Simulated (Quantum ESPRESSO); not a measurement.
## GaP (F-43m): phonons under pressure, with a fit

Aim: pressure coefficients and Grüneisen parameters of the optical modes of GaP (F-43m).

Calculated with Quantum ESPRESSO 7.5; DFT LDA, scalar-relativistic, plane waves, PseudoDojo norm-conserving pseudopotentials.

**1. The relaxed structure**

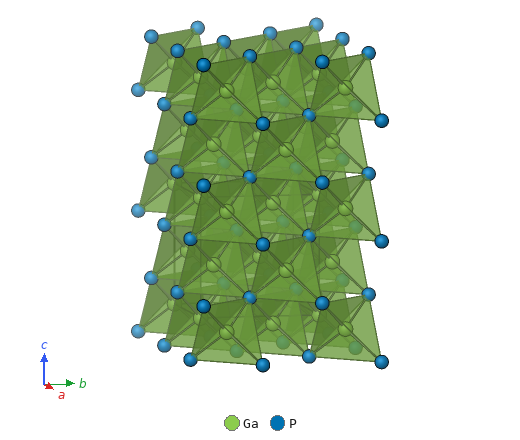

Start, viewed slightly off an axis; gallium green, phosphorus blue. 2×1×2 cells are drawn. This picture shows the conventional cell, with its axes. Some periodic images of atoms are drawn too.

Coordinates:

```xyz
2
Lattice="-2.6937 0.0000 2.6937 0.0000 2.6937 2.6937 -2.6937 2.6937 0.0000" Properties=species:S:1:pos:R:3 pbc="T T T"
Ga    0.0000    0.0000    0.0000
P    -1.3468    1.3468    1.3468
```

This is the cell after its relaxation at this level of theory, not the database cell from which that began.

**2. Runs at several pressures**

At each target pressure cell and atoms are relaxed, then the response at Γ is solved (no LO-TO term, no sum rule). Modes are followed by their symmetry labels, the optical ones numbered from below. Cutoff 88 Ry, k mesh 8×8×8. The relaxations use a cutoff a fifth higher.

From the response at 20 GPa:

The log of the run:

```text
[banners, grids, parts of the stress and lines that vanish by symmetry left out]
Program PHONON v.7.5
     Reading xml data from directory:

[...]
Exchange-correlation= PW
                           (   1   4   0   0   0   0   0)
[...]
kinetic-energy cut-off    =      88.0000  Ry
     charge density cut-off    =     352.0000  Ry
     convergence threshold     =      1.0E-18
[...]
Exchange-correlation= PW
                           (   1   4   0   0   0   0   0)
[...]
q = (   0.0000000   0.0000000   0.0000000 )
     25 Sym.Ops. (with q -> -q+G )
     G cutoff =  832.0662  (  25125 G-vectors)     FFT grid: ( 45, 45, 45)
     number of k points=    29
[...]
Mode symmetry, T_d (-43m)  point group:
[...]
Dielectric constant
[...]
End of electric fields calculation
          Dielectric constant in cartesian axis
          (      10.630927989       0.000000000      -0.000000000 )
          (       0.000000000      10.630927989       0.000000000 )
          (       0.000000000       0.000000000      10.630927989 )
          Effective charges (d Force / dE) in cartesian axis without acoustic sum rule applied (asr)
           atom    1  Ga    Mean Z*:        1.77422
      Ex  (        1.77422        0.00000       -0.00000 )
      Ey  (        0.00000        1.77422       -0.00000 )
      Ez  (       -0.00000       -0.00000        1.77422 )
           atom    2  P     Mean Z*:       -1.88450
      Ex  (       -1.88450        0.00000       -0.00000 )
      Ey  (        0.00000       -1.88450        0.00000 )
      Ez  (       -0.00000        0.00000       -1.88450 )
          Effective charges Sum: Mean:       -0.11027
[...]
Effective charges (d Force / dE) in cartesian axis with asr applied:
           atom    1  Ga    Mean Z*:        1.82936
[...]
atom    2  P     Mean Z*:       -1.82936
[...]
Representation #   1 modes #   1   2   3
[...]
End of self-consistent calculation
     Convergence has been achieved
     Representation #   2 modes #   4   5   6
[...]
End of self-consistent calculation
     Convergence has been achieved
[...]
Dielectric constant in cartesian axis
          (      10.630927989       0.000000000      -0.000000000 )
          (       0.000000000      10.630927989       0.000000000 )
          (       0.000000000       0.000000000      10.630927989 )
          Effective charges (d Force / dE) in cartesian axis without acoustic sum rule applied (asr)
           atom    1  Ga    Mean Z*:        1.77422
      Ex  (        1.77422        0.00000       -0.00000 )
      Ey  (        0.00000        1.77422       -0.00000 )
      Ez  (       -0.00000       -0.00000        1.77422 )
           atom    2  P     Mean Z*:       -1.88450
      Ex  (       -1.88450        0.00000       -0.00000 )
      Ey  (        0.00000       -1.88450        0.00000 )
      Ez  (       -0.00000        0.00000       -1.88450 )
          Effective charges Sum: Mean:       -0.11027
[...]
Effective charges (d Force / dE) in cartesian axis with asr applied:
           atom    1  Ga    Mean Z*:        1.82936
[...]
atom    2  P     Mean Z*:       -1.82936
[...]
q = (    0.000000000   0.000000000   0.000000000 )
[...]
freq (    1) =       0.104722 [THz] =       3.493137 [cm-1]
     freq (    2) =       0.104722 [THz] =       3.493137 [cm-1]
     freq (    3) =       0.104722 [THz] =       3.493137 [cm-1]
     freq (    4) =      13.221769 [THz] =     441.030735 [cm-1]
     freq (    5) =      13.221769 [THz] =     441.030735 [cm-1]
     freq (    6) =      13.221769 [THz] =     441.030735 [cm-1]
[...]
Mode symmetry, T_d (-43m)  point group:
     freq (   1-   3) =          3.5  [cm-1]   --> T_2  G_15 P_4   I+R
     freq (   4-   6) =        441.0  [cm-1]   --> T_2  G_15 P_4   I+R

   JOB DONE.
```

The run near 0.0 GPa is held back.

```
pressure (GPa)  volume (Å³/atom)  T2 (cm⁻¹)
         -4.00            20.539     343.68
          0.00            19.545          ?
          4.00            18.767     383.72
          8.00            18.128     400.04
         12.00            17.586     414.83
         16.00            17.115     428.41
         20.01            16.698     441.03
```

**3. The fit**

With u = ln(V/V₀), counted from the first relaxed cell, a cubic through P(u) has the slope −B at u = 0, which gives B = 90 GPa. Polynomials ln ω = ln ω₀ − γ u + c u² + d u³ through the other rows give γ, and the pressure coefficient is dω/dP = γ ω₀ / B. The held-back run has u = 0.0000.

```
mode  ω₀ (cm⁻¹)      γ      c     d  dω/dP (cm⁻¹/GPa)  secant from -4 to 8 GPa  predicted at 0.0 GPa
  T2      365.3  1.220  -0.15  -0.1              4.95                     4.70                 365.3
```

**4. The run that was held back**

The log of the run:

```text
[banners, grids, parts of the stress and lines that vanish by symmetry left out]
[banner, memory and clock lines left out]
Program PHONON v.7.5

[...]
Exchange-correlation= PW
                           (   1   4   0   0   0   0   0)
[...]
kinetic-energy cut-off    =      88.0000  Ry
     charge density cut-off    =     352.0000  Ry
     convergence threshold     =      1.0E-18
[...]
Exchange-correlation= PW
                           (   1   4   0   0   0   0   0)
[...]
q = (   0.0000000   0.0000000   0.0000000 )
     25 Sym.Ops. (with q -> -q+G )
     G cutoff =  924.1157  (  29603 G-vectors)     FFT grid: ( 45, 45, 45)
     number of k points=    29
[...]
Mode symmetry, T_d (-43m)  point group:
[...]
Dielectric constant
[...]
End of electric fields calculation
          Dielectric constant in cartesian axis
          (      11.587027041       0.000000000       0.000000000 )
          (       0.000000000      11.587027041      -0.000000000 )
          (       0.000000000      -0.000000000      11.587027041 )
          Effective charges (d Force / dE) in cartesian axis without acoustic sum rule applied (asr)
           atom    1  Ga    Mean Z*:        2.04118
      Ex  (        2.04118       -0.00000        0.00000 )
      Ey  (       -0.00000        2.04118        0.00000 )
      Ez  (        0.00000        0.00000        2.04118 )
           atom    2  P     Mean Z*:       -2.16044
      Ex  (       -2.16044        0.00000        0.00000 )
      Ey  (        0.00000       -2.16044        0.00000 )
      Ez  (       -0.00000        0.00000       -2.16044 )
[...]
Representation #   1 modes #   1   2   3
[...]
End of self-consistent calculation
     Convergence has been achieved
     Representation #   2 modes #   4   5   6
[...]
End of self-consistent calculation
     Convergence has been achieved
[...]
Dielectric constant in cartesian axis
          (      11.587027041       0.000000000       0.000000000 )
          (       0.000000000      11.587027041      -0.000000000 )
          (       0.000000000      -0.000000000      11.587027041 )
          Effective charges (d Force / dE) in cartesian axis without acoustic sum rule applied (asr)
           atom    1  Ga    Mean Z*:        2.04118
      Ex  (        2.04118       -0.00000        0.00000 )
      Ey  (       -0.00000        2.04118        0.00000 )
      Ez  (        0.00000        0.00000        2.04118 )
           atom    2  P     Mean Z*:       -2.16044
      Ex  (       -2.16044        0.00000        0.00000 )
      Ey  (        0.00000       -2.16044        0.00000 )
      Ez  (       -0.00000        0.00000       -2.16044 )
          Effective charges Sum: Mean:       -0.11926
[...]
Effective charges (d Force / dE) in cartesian axis with asr applied:
           atom    1  Ga    Mean Z*:        2.10081
[...]
atom    2  P     Mean Z*:       -2.10081
[...]
q = (    0.000000000   0.000000000   0.000000000 )
[...]
freq (    1) =       0.094260 [THz] =       3.144167 [cm-1]
     freq (    2) =       0.094260 [THz] =       3.144167 [cm-1]
     freq (    3) =       0.094260 [THz] =       3.144167 [cm-1]
     freq (    4) =      10.950762 [THz] =     365.278088 [cm-1]
     freq (    5) =      10.950762 [THz] =     365.278088 [cm-1]
     freq (    6) =      10.950762 [THz] =     365.278088 [cm-1]
[...]
Mode symmetry, T_d (-43m)  point group:
     freq (   1-   3) =          3.1  [cm-1]   --> T_2  G_15 P_4   I+R
     freq (   4-   6) =        365.3  [cm-1]   --> T_2  G_15 P_4   I+R
```

It gives 365.28 (T2) cm⁻¹; the miss is 0.01 cm⁻¹.

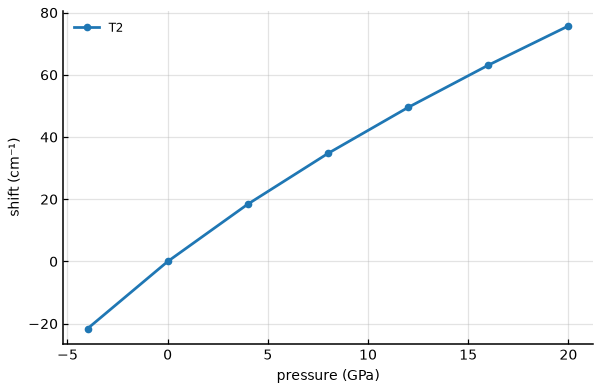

Shifts of the modes against pressure.

**5. Outcome**

```json
{
 "pressure coefficient of T2": "4.95 cm⁻¹/GPa",
 "bulk modulus": "90.0 GPa"
}
```

The T2 mode of GaP (F-43m) shifts by 4.9 cm⁻¹ a GPa at zero pressure. These are harmonic values at zero temperature for the structure held in this symmetry; a run at Γ can't show instabilities elsewhere in the zone, and a change of phase was not looked for.

Measured cost of this study's runs, whether or not they are used above (LDA, GaP, 2 atoms, k-mesh 8×8×8, cutoff 88 Ry), all on 4 MPI ranks of Intel Xeon Platinum 8488C (Sapphire Rapids), shared host:

| program | run | runs | wall time |
| --- | --- | --- | --- |
| Quantum ESPRESSO's pw.x | SCF | 7 | 6.2 to 7.5 s each |
| Quantum ESPRESSO's ph.x | phonons by linear response | 7 | 2.2 to 2.7 min each |

Each time is that of one step. Some steps read the files of earlier runs, which need not all be listed here.

[Host names and launcher messages were left out of these logs when they were recorded.]

[Logs are printed without paths, hosts, clocks, repeated set-up lines and the standing remarks that a program may print on its own settings, such as how far it seeks lower states.]

[Hosts, paths, dates, database ids (printed as entryN), source tags and the programs' standing remarks are cut or masked in the printed files.]
